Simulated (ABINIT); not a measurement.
## AgI (P6_3mc): least direct gap against volume

The cell of AgI (P6_3mc) is scaled evenly and the response computed anew at each volume, on one mesh. The atoms keep their fractional positions.

It takes space group P6_3mc (No. 186, hexagonal). Conventional cell: a = 4.590 Å, b = 4.590 Å, c = 7.520 Å, α = 90.00°, β = 90.00°, γ = 120.00°. Around I on site b lie 4 Ag at 2.78 to 2.82 Å. Ag on site b is surrounded by 4 I at 2.78 to 2.82 Å.

Method: ABINIT 10.8.3, PBE, independent particles, k-mesh 9×9×5, Lorentzian half width 0.04 eV.

Launch of the response step: `optic optic.abi`. The series took 1.6 h in all, its band step included, on 4 threads of AMD EPYC (Zen 3), with other jobs on the host.

| V/V₀ | V (Å³, primitive cell) | least direct gap (eV) |
| --- | --- | --- |
| 0.94 | 128.97 | 1.3815 |
| 0.97 | 133.09 | ? |
| 1.00 | 137.21 | 1.3748 |
| 1.03 | 141.32 | 1.3736 |
| 1.06 | 145.44 | 1.3735 |

For small changes the quantity should be close to linear in ln V.

Working, on the rows shown:

| x = ln(V/V₀) | y = least direct gap |
| --- | --- |
| -0.0618754 | 1.3815 |
| 0 | 1.3748 |
| 0.0295588 | 1.3736 |
| 0.0582689 | 1.3735 |

Means: x̄ = 0.0064881, ȳ = 1.3759. Σ(x − x̄)(y − ȳ) = -0.000553, Σ(x − x̄)² = 0.007929. Slope = -0.000553 / 0.007929 = -0.06975; intercept = ȳ − slope · x̄ = 1.3763. The line misses the rows shown by at most 0.0015 eV.

Fill in the last column of the withheld row.

At x = -0.030459 the line gives y = 1.3784 eV. The run gave 1.3774 eV, so the interpolation is off by 0.001 eV, 13 % of the range in the table. The law describes these rows poorly: it misses even the rows shown by over a tenth of the range.

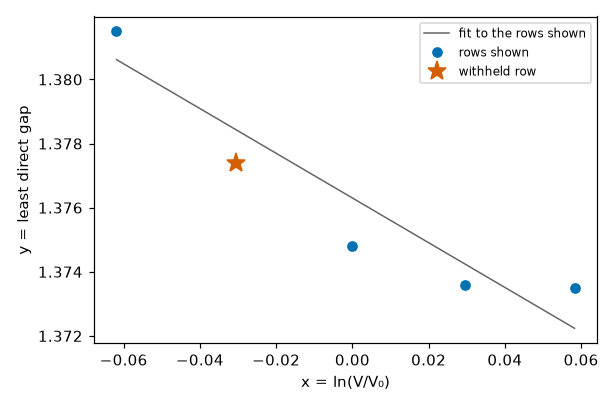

Between the rows on either side of x = 0 the slope is (1.3736 − 1.3774) / (0.029559 − (-0.030459)) = -0.06331. That is a volume deformation potential of -0.1 eV: the least direct gap on this mesh widens by 1 meV for each per cent of compression. The cell comes from an older database entry, whose edges can be off by a per cent or so. PBE gaps are as a rule too small. Spin-orbit coupling is left out.
